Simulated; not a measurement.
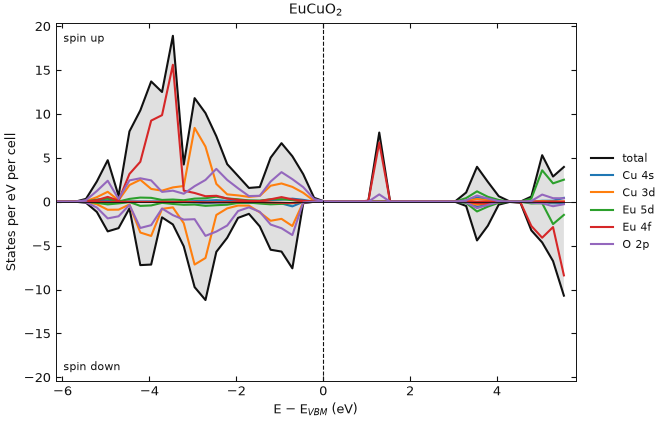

Density of states. Energies are counted from the top of the valence band. The partial curves are projected on Löwdin-orthogonalised atomic shells. Spin-down states are drawn negative.

Structure: EuCuO₂, space group R-3m (No. 166), 8 atoms in the cell, a database entry, rescaled.

Method: DFT with PBE, PAW plane waves, Ueff = 5.51 eV on Cu d; Ueff = 4.92 eV on Eu f, spin-polarised, 3×5×6 k mesh, 420 eV cutoff, Fermi-Dirac smearing of 0.1 eV.

### Is there a gap at the Fermi level, and how wide?

There is a gap; over the k points computed it is 1.10 eV.

### Where is the centre of the Cu 3d band?

Over the range shown, the centre of the Cu 3d weight lies 2.7 eV below the valence-band top, and the shell is essentially full. The centres of the two spins are 0.0 eV apart (the exchange splitting).

### What is the character of the states on either side of the gap?

By projected weight, the top eV of the valence band is O 2p (50 %) and Cu 3d (35 %); the bottom eV of the conduction band is Eu 4f (85 %).

### Is the cell magnetic? Give the net moment.

The two spin channels differ: the cell has a net moment of 12.0 μB, with spin up in the majority.

### How wide is the upper valence band?

The upper group of valence states starts about 5.5 eV under the valence-band top, with a gap beneath it; it holds about 56 electrons a cell.

The cell is at 9 GPa in this functional. Spin-orbit coupling is left out, which matters for Eu.

The run behind this (8 atoms in its input) took 97 s on one thread (processor not recorded). The program was a development build.
